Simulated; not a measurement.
# LiPH₂ (triplet): correlated methods under varied settings at distance P1–H4 = 1.727 Å

What do other methods and options give for LiPH₂ (triplet) at this geometry, and how long do they take?

The runs use an electronic-structure code, Gaussian basis; the settings change from run to run.

44 further runs of the same task are left out: 23 for a known fault of the program, 18 that didn't finish, 3 set aside as unsound or not needed.

**1. The system**

The geometry derives from a PBE0/def2-TZVP stationary point (not a proven minimum). One bond is set to the value named and the two fragments are kept rigid.

4 atoms, charge 0, spin multiplicity 3.

Atoms are counted from 1 here; the program's logs count them from 0.

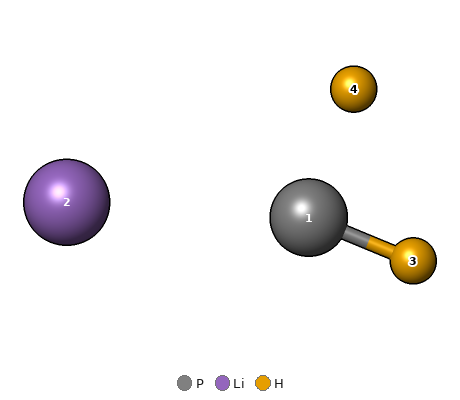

The geometry (phosphorus grey, lithium purple, hydrogen amber); atoms are numbered from 1 in the order of the file.

**2. NEVPT2(4,9)/6-31G**

Input file in.yaml:

```yaml
crystal:
  periodic: [false, false, false]
  atoms:
    - {symbol: P, position_ang: [0.000000, 0.034750, 0.486787]}
    - {symbol: Li, position_ang: [0.000000, 0.006321, -2.579617]}
    - {symbol: H, position_ang: [0.000000, 0.511731, 1.834713]}
    - {symbol: H, position_ang: [0.000000, -1.623122, 0.970511]}
basis:
  gaussian: {orbitals: 6-31G}
magnetization: {spin_polarized: false, initial_magnetization: 2}
correlation: {method: sc_nevpt2, electrons: all, active_space: {window: {electrons: 4, orbitals: 9}}}
accuracy: high
output: {forces: true}
```

Launch:

```sh
> dft run in.yaml --threads 1 --pin off --events-out ev --progress --plain --max-ram 2393MiB
```

Output:

```text
Functional definition: HF
  name "HF"
  cite "Fock, Z. Phys. 61, 126 (1930) doi:10.1007/BF01340294"
  parent pbe
  exchange = exact_x
  correlation = 0
565 factors; integrals over basis functions are off by at most 3.4e-9 eV
mean field evaluation 1: about -9502.2699 eV, gradient 6.4e0 eV
mean field evaluation 2: about -9502.3014 eV, gradient 6.5e0 eV
mean field evaluation 4: about -9502.6967 eV, gradient 4.3e-1 eV
mean field evaluation 8: about -9502.7026 eV, gradient 1.4e-3 eV
mean field evaluation 16: about -9501.8565 eV, gradient 2.8e0 eV
mean field -9502.70259976 eV, -349.2178793782 hartree, gradient 7.1e-8 eV, S^2 2.000000; 2 other end points of the search recorded, 0 dependent functions left out
reference -9502.70259976 eV, -349.2178793782 hartree; 11, 9 occupied and 15, 17 virtual orbitals, 565 factors
state -9503.55062623 eV, -349.2490437760 hartree
state -9503.55062623 eV, -349.2490437760 hartree; corrected -9504.56821362 eV, -349.2864394228 hartree
the calculation of the forces begins
Total energy: -9504.56821362 eV, -349.2864394228 hartree
Atom 0 at     0.000000     0.034750     0.486787 Å, force     0.000000    -2.396253     0.381523 eV/Å
Atom 1 at     0.000000     0.006321    -2.579617 Å, force    -0.000000     0.028050    -0.042008 eV/Å
Atom 2 at     0.000000     0.511731     1.834713 Å, force     0.000000     0.173140     0.302178 eV/Å
Atom 3 at     0.000000    -1.623122     0.970511 Å, force     0.000000     2.195062    -0.641693 eV/Å
Dipole moment:     0.000000     0.080912     0.771515 e Å
```

Wall time 5.5 s (1 thread of Intel Xeon at 2.60GHz, shared host).

From the report: 616 determinants; active occupations 1.93, 1.00, 1.00, 0.07, 0.00, 0.00, 0.00, 0.00, 0.00.

**3. CCSD/6-31++G****

Edit in.yaml of step 2 so:

```diff
@@ -8,6 +8,6 @@
 basis:
-  gaussian: {orbitals: 6-31G}
+  gaussian: {orbitals: "6-31++G**"}
 magnetization: {spin_polarized: false, initial_magnetization: 2}
-correlation: {method: sc_nevpt2, electrons: all, active_space: {window: {electrons: 4, orbitals: 9}}}
-accuracy: high
+hamiltonian: {xc: {name: PBE0}, pseudopotentials: {relativity: none}}
+correlation: {method: ccsd, electrons: valence}
 output: {forces: true}
```

Launched as before.

Output, cut to the lines that bear on the results:

```text
Functional definition: PBE0
  name "PBE0"
  cite "Adamo & Barone, J. Chem. Phys. 110, 6158 (1999) doi:10.1063/1.478522"
  cite "Perdew, Burke & Ernzerhof, Phys. Rev. Lett. 77, 3865 (1996) doi:10.1103/PhysRevLett.77.3865"
  parent pbe
[...]
494 factors; integrals over basis functions are off by at most 8.4e-4 eV
[...]
mean field -9518.46811695 eV, -349.7972514485 hartree, gradient 6.1e-6 eV, S^2 2.000000; 2 other end points of the search recorded, 0 dependent functions left out
5 core orbitals not correlated: weight in the atoms' cores, before any rotation towards them, 1.000 or more for the frozen orbitals, at most 0.000 for the correlated occupied ones
reference -9503.39858597 eV, -349.2434563996 hartree; 6, 4 occupied and 43, 45 virtual orbitals, 494 factors
second order -3.06301824 eV of doubles, -0.18476742 eV of singles
cycle   1  -3.67383894 eV  change   -4.3e-1 eV  update   5.6e-2
[...]
cycle  15  -3.87808733 eV  change    1.2e-7 eV  update   3.6e-7
[...]
Total energy: -9507.27667330 eV, -349.3859734804 hartree
Atom 0 at     0.000000     0.034750     0.486787 Å, force     0.000000    -3.029549     1.123069 eV/Å
Atom 1 at     0.000000     0.006321    -2.579617 Å, force     0.000000     0.023960    -0.020727 eV/Å
Atom 2 at     0.000000     0.511731     1.834713 Å, force     0.000000    -0.070805    -0.238386 eV/Å
Atom 3 at     0.000000    -1.623122     0.970511 Å, force     0.000000     3.076394    -0.863957 eV/Å
Dipole moment:    -0.000000     0.105119     0.596290 e Å
```

It took 7 s on 1 thread of Intel Xeon at 2.60GHz, shared host.

From the report: correlation -3.8781 eV; T1 0.023; largest double amplitude 0.04. The orbitals are Kohn-Sham ones, so correlation energy and T1 don't compare with those on Hartree-Fock orbitals.

**4. BCCD(T) on UHF/6-31G**

Input file in.yaml:

```yaml
crystal:
  periodic: [false, false, false]
  atoms:
    - {symbol: P, position_ang: [0.000000, 0.034750, 0.486787]}
    - {symbol: Li, position_ang: [0.000000, 0.006321, -2.579617]}
    - {symbol: H, position_ang: [0.000000, 0.511731, 1.834713]}
    - {symbol: H, position_ang: [0.000000, -1.623122, 0.970511]}
basis:
  gaussian: {orbitals: 6-31G}
magnetization: {spin_polarized: true, initial_magnetization: 2}
hamiltonian: {pseudopotentials: {relativity: scalar}}
correlation: {method: bccd_t, electrons: all}
```

Same command.

Output, cut to the lines that bear on the results:

```text
Functional definition: HF
  name "HF"
  cite "Fock, Z. Phys. 61, 126 (1930) doi:10.1007/BF01340294"
  parent pbe
[...]
333 factors; integrals over basis functions are off by at most 2.6e-4 eV
[...]
mean field -9522.71140097 eV, -349.9531892602 hartree, gradient 3.1e-6 eV, S^2 2.037836; 6 other end points of the search recorded, 0 dependent functions left out
determinant -9522.71140097 eV, -349.9531892602 hartree, with singles and doubles -9524.82647651 eV, -350.0309168525 hartree
determinant -9521.09448805 eV, -349.8937688064 hartree, with singles and doubles -9523.22664617 eV, -349.9721241720 hartree
determinant -9520.97705571 eV, -349.8894532473 hartree, with singles and doubles -9523.08889728 eV, -349.9670619936 hartree
determinant -9520.36681297 eV, -349.8670272401 hartree, with singles and doubles -9522.59028661 eV, -349.9487383895 hartree
determinant -9519.51285384 eV, -349.8356448211 hartree, with singles and doubles -9521.62270450 eV, -349.9131804029 hartree
reference -9522.71140097 eV, -349.9531892602 hartree; 11, 9 occupied and 15, 17 virtual orbitals, 333 factors
second order -1.52541039 eV of doubles, -0.00000000 eV of singles
cycle   1  -2.11780733 eV  change   -2.7e-3 eV  update   4.9e-3
[...]
cycle   8  -2.11573529 eV  change    2.9e-6 eV  update   1.4e-5
perturbative correction -0.02759371 eV, -0.0010140503 hartree
Total energy: -9524.85472998 eV, -350.0319551482 hartree
Relativity: scalar
```

Wall time 1.7 s (1 thread of Intel Xeon at 2.60GHz, shared host).

From the report: ⟨S²⟩ of the determinant 2.038 (pure triplet: 2.00); correlation -2.1433 eV; largest double amplitude 0.06.

**5. BCCD on ROHF/6-31G**

Edit in.yaml of step 4 so:

```diff
@@ -9,4 +9,3 @@
   gaussian: {orbitals: 6-31G}
-magnetization: {spin_polarized: true, initial_magnetization: 2}
-hamiltonian: {pseudopotentials: {relativity: scalar}}
-correlation: {method: bccd_t, electrons: all}
+magnetization: {spin_polarized: false, initial_magnetization: 2}
+correlation: {method: bccd, electrons: outside_noble_gas}
```

Launched as before.

Output, cut to the lines that bear on the results:

```text
Functional definition: HF
  name "HF"
  cite "Fock, Z. Phys. 61, 126 (1930) doi:10.1007/BF01340294"
  parent pbe
[...]
330 factors; integrals over basis functions are off by at most 2.7e-4 eV
[...]
mean field -9502.70254530 eV, -349.2178773767 hartree, gradient 3.3e-6 eV, S^2 2.000000; 4 other end points of the search recorded, 0 dependent functions left out
determinant -9502.70254530 eV, -349.2178773767 hartree, with singles and doubles -9504.78554282 eV, -349.2944261237 hartree
determinant -9501.10568826 eV, -349.1591939628 hartree, with singles and doubles -9503.19146182 eV, -349.2358447273 hartree
determinant -9500.96531480 eV, -349.1540353332 hartree, with singles and doubles -9503.05264375 eV, -349.2307432574 hartree
6 core orbitals not correlated: weight in the atoms' cores, before any rotation towards them, 1.000 or more for the frozen orbitals, at most 0.000 for the correlated occupied ones
reference -9502.70254530 eV, -349.2178773767 hartree; 5, 3 occupied and 15, 17 virtual orbitals, 330 factors
second order -1.46630058 eV of doubles, -0.02366269 eV of singles
cycle   1  -2.08387937 eV  change   -8.8e-4 eV  update   2.8e-3
[...]
cycle   8  -2.08287251 eV  change    5.5e-6 eV  update   6.4e-6
Total energy: -9504.78541781 eV, -349.2944215295 hartree
```

Run time: 0.72 s. Hardware: 1 thread of Intel Xeon at 2.60GHz, shared host.

From the report: correlation -2.0829 eV; largest double amplitude 0.06.

**6. HF/6-31G**

Edit in.yaml of step 5 so:

```diff
@@ -9,3 +9,5 @@
   gaussian: {orbitals: 6-31G}
-magnetization: {spin_polarized: false, initial_magnetization: 2}
-correlation: {method: bccd, electrons: outside_noble_gas}
+magnetization: {spin_polarized: true, initial_magnetization: 2}
+hamiltonian: {xc: hf}
+scf: {lower_state_search: off}
+output: {orbitals: {seedname: orbitals}}
```

Same command.

Output:

```text
Functional definition: HF
  name "HF"
  cite "Fock, Z. Phys. 61, 126 (1930) doi:10.1007/BF01340294"
  parent pbe
  exchange = exact_x
  correlation = 0
these checks for a lower state are left out or cut short: stability, starts, cluster_reference, orbital_swaps, neighbouring_geometries, increment
330 factors; integrals over basis functions are off by at most 2.7e-4 eV
mean field evaluation 1: about -9502.2160 eV, gradient 5.2e0 eV
mean field evaluation 2: about -9502.2580 eV, gradient 5.2e0 eV
mean field evaluation 4: about -9502.7323 eV, gradient 6.3e-1 eV
mean field evaluation 8: about -9502.7589 eV, gradient 2.6e-1 eV
mean field evaluation 16: about -9502.7671 eV, gradient 2.7e-6 eV
mean field -9502.76709270 eV, -349.2202494498 hartree, gradient 3.1e-6 eV, S^2 2.037379; 0 other end points of the search recorded, 0 dependent functions left out
reference -9502.76709270 eV, -349.2202494498 hartree; 11, 9 occupied and 15, 17 virtual orbitals, 330 factors
Total energy: -9502.76709270 eV, -349.2202494498 hartree
Checks for a lower state left out: stability, starts, cluster_reference, orbital_swaps, neighbouring_geometries, increment
```

Wall time 0.18 s (1 thread of Intel Xeon at 2.60GHz, shared host).

From the report: ⟨S²⟩ of the determinant 2.037 (pure triplet: 2.00).

**7. CCSDT on UHF/6-31G**

Edit in.yaml of step 6 so:

```diff
@@ -10,4 +10,3 @@
 magnetization: {spin_polarized: true, initial_magnetization: 2}
-hamiltonian: {xc: hf}
-scf: {lower_state_search: off}
-output: {orbitals: {seedname: orbitals}}
+correlation: {method: ccsdt, electrons: outside_noble_gas}
+output: {forces: true}
```

The command is unchanged.

Output, cut to the lines that bear on the results:

```text
Functional definition: HF
  name "HF"
  cite "Fock, Z. Phys. 61, 126 (1930) doi:10.1007/BF01340294"
  parent pbe
[...]
537 factors; integrals over basis functions are off by at most 2.4e-7 eV
[...]
mean field -9502.76714207 eV, -349.2202512642 hartree, gradient 3.1e-6 eV, S^2 2.037376; 3 other end points of the search recorded, 0 dependent functions left out
determinant -9502.76714207 eV, -349.2202512642 hartree, with singles and doubles -9504.78475059 eV, -349.2943970097 hartree
determinant -9501.15334834 eV, -349.1609454383 hartree, with singles and doubles -9503.18971631 eV, -349.2357805811 hartree
determinant -9501.03485763 eV, -349.1565909853 hartree, with singles and doubles -9503.05157786 eV, -349.2307040865 hartree
determinant -9500.41842682 eV, -349.1339375706 hartree, with singles and doubles -9502.54626064 eV, -349.2121340214 hartree
6 core orbitals not correlated: weight in the atoms' cores, before any rotation towards them, 1.000 or more for the frozen orbitals, at most 0.000 for the correlated occupied ones
reference -9502.76714207 eV, -349.2202512642 hartree; 5, 3 occupied and 15, 17 virtual orbitals, 537 factors
second order -1.42115960 eV of doubles, -0.00000000 eV of singles
cycle   1  -1.77642706 eV  change   -3.6e-1 eV  update   6.0e-2
[...]
cycle  16  -2.05044606 eV  change   -1.4e-7 eV  update   5.1e-7
[...]
Total energy: -9504.81758813 eV, -349.2956037670 hartree
Atom 0 at     0.000000     0.034750     0.486787 Å, force    -0.000000    -2.533102     0.020438 eV/Å
Atom 1 at     0.000000     0.006321    -2.579617 Å, force    -0.000000     0.027802    -0.037154 eV/Å
Atom 2 at     0.000000     0.511731     1.834713 Å, force    -0.000000     0.293890     0.659182 eV/Å
Atom 3 at     0.000000    -1.623122     0.970511 Å, force     0.000000     2.211411    -0.642467 eV/Å
Dipole moment:     0.000000     0.084305     0.765141 e Å
```

Wall time 4.9 s (1 thread of Intel Xeon at 2.60GHz, shared host).

From the report: ⟨S²⟩ of the determinant 2.037 (pure triplet: 2.00); correlation -2.0504 eV; T1 0.021; largest double amplitude 0.06.

**8. CCSD on ROHF/cc-pVDZ**

Edit in.yaml of step 7 so:

```diff
@@ -8,5 +8,4 @@
 basis:
-  gaussian: {orbitals: 6-31G}
-magnetization: {spin_polarized: true, initial_magnetization: 2}
-correlation: {method: ccsdt, electrons: outside_noble_gas}
-output: {forces: true}
+  gaussian: {orbitals: cc-pVDZ}
+magnetization: {spin_polarized: false, initial_magnetization: 2}
+correlation: {method: ccsd, electrons: outside_noble_gas, diis_vectors: 2}
```

Launched as before.

Output, cut to the lines that bear on the results:

```text
Functional definition: HF
  name "HF"
  cite "Fock, Z. Phys. 61, 126 (1930) doi:10.1007/BF01340294"
  parent pbe
[...]
412 factors; integrals over basis functions are off by at most 1.7e-3 eV
[...]
mean field -9504.17310542 eV, -349.2719194641 hartree, gradient 2.0e-6 eV, S^2 2.000000; 4 other end points of the search recorded, 0 dependent functions left out
determinant -9504.17310542 eV, -349.2719194641 hartree, with singles and doubles -9508.13151155 eV, -349.4173882065 hartree
determinant -9502.50593152 eV, -349.2106519535 hartree, with singles and doubles -9506.46855789 eV, -349.3562757866 hartree
determinant -9500.95107386 eV, -349.1535119882 hartree, with singles and doubles -9505.07005154 eV, -349.3048816261 hartree
6 core orbitals not correlated: weight in the atoms' cores, before any rotation towards them, 1.000 or more for the frozen orbitals, at most 0.000 for the correlated occupied ones
reference -9504.17310542 eV, -349.2719194641 hartree; 5, 3 occupied and 31, 33 virtual orbitals, 412 factors
second order -3.11831075 eV of doubles, -0.07456766 eV of singles
cycle   1  -3.95431803 eV  change   -4.9e-2 eV  update   1.8e-2
[...]
cycle  12  -3.96359908 eV  change    1.5e-6 eV  update   6.5e-6
Total energy: -9508.13670450 eV, -349.4175790438 hartree
```

Wall time 1.4 s (1 thread of Intel Xeon at 2.60GHz, shared host).

From the report: correlation -3.9636 eV; T1 0.023; largest double amplitude 0.07.

**9. CASSCF(2,9)/6-31G**

Edit in.yaml of step 8 so:

```diff
@@ -8,4 +8,5 @@
 basis:
-  gaussian: {orbitals: cc-pVDZ}
+  gaussian: {orbitals: 6-31G}
 magnetization: {spin_polarized: false, initial_magnetization: 2}
-correlation: {method: ccsd, electrons: outside_noble_gas, diis_vectors: 2}
+correlation: {active_space: {window: {electrons: 2, orbitals: 9}}}
+output: {forces: true}
```

The command is unchanged.

Output, cut to the lines that bear on the results:

```text
Functional definition: HF
  name "HF"
  cite "Fock, Z. Phys. 61, 126 (1930) doi:10.1007/BF01340294"
  parent pbe
[...]
330 factors; integrals over basis functions are off by at most 2.7e-4 eV
[...]
mean field -9502.70254530 eV, -349.2178773767 hartree, gradient 3.3e-6 eV, S^2 2.000000; 2 other end points of the search recorded, 0 dependent functions left out
reference -9502.70254530 eV, -349.2178773767 hartree; 11, 9 occupied and 15, 17 virtual orbitals, 330 factors
state -9502.70928680 eV, -349.2181251224 hartree
[...]
Total energy: -9502.70928680 eV, -349.2181251224 hartree
Atom 0 at     0.000000     0.034750     0.486787 Å, force     0.000000    -3.168692     1.000768 eV/Å
Atom 1 at     0.000000     0.006321    -2.579617 Å, force    -0.000000     0.024970    -0.094782 eV/Å
Atom 2 at     0.000000     0.511731     1.834713 Å, force    -0.000000     0.113423     0.017539 eV/Å
Atom 3 at     0.000000    -1.623122     0.970511 Å, force    -0.000000     3.030298    -0.923524 eV/Å
Dipole moment:    -0.000000     0.100336     0.795963 e Å
```

Wall time 9.5 s (1 thread of Intel Xeon at 2.60GHz, shared host).

From the report: 81 determinants; active occupations 1.00, 1.00, 0.00, 0.00, 0.00, 0.00, 0.00, 0.00, 0.00.

**10. All runs side by side**

Where basis and cores are those of an earlier FCI/6-31G run (-9504.8195 eV), and the state is the same kind, the miss against it is given.

```csv
level,correlated,functions,energy (eV),from FCI (meV),time
"NEVPT2(4,9)/6-31G",all,26,-9504.5682,,5.5 s
CCSD/6-31++G** (on PBE0 orbitals),valence,54,-9507.2767,,7 s
BCCD(T) on UHF/6-31G (relativity set),all,26,-9524.8547,,1.7 s
BCCD on ROHF/6-31G,outside noble gas,26,-9504.7854,34.1,0.72 s
HF/6-31G,,26,-9502.7671,2052.5,0.18 s
CCSDT on UHF/6-31G,outside noble gas,26,-9504.8176,2.0,4.9 s
CCSD on ROHF/cc-pVDZ,outside noble gas,42,-9508.1367,,1.4 s
"CASSCF(2,9)/6-31G",,26,-9502.7093,2110.3,9.5 s
```

**11. Results**

| quantity | value |
| --- | --- |
| runs | 8 |
| quickest | HF/6-31G, 0.18 s |
| slowest | CASSCF(2,9)/6-31G, 9.5 s |

**Reading.** Total energies in different bases, with other cores or another treatment of relativity can't be set against each other. CASSCF(2,9)/6-31G took 53 times as long as HF/6-31G; the jobs differ in more than the method. Among the correlated runs with a miss given, it spans +2 to +34 meV. Hartree-Fock, CASSCF and CASCI lack dynamic correlation by design.
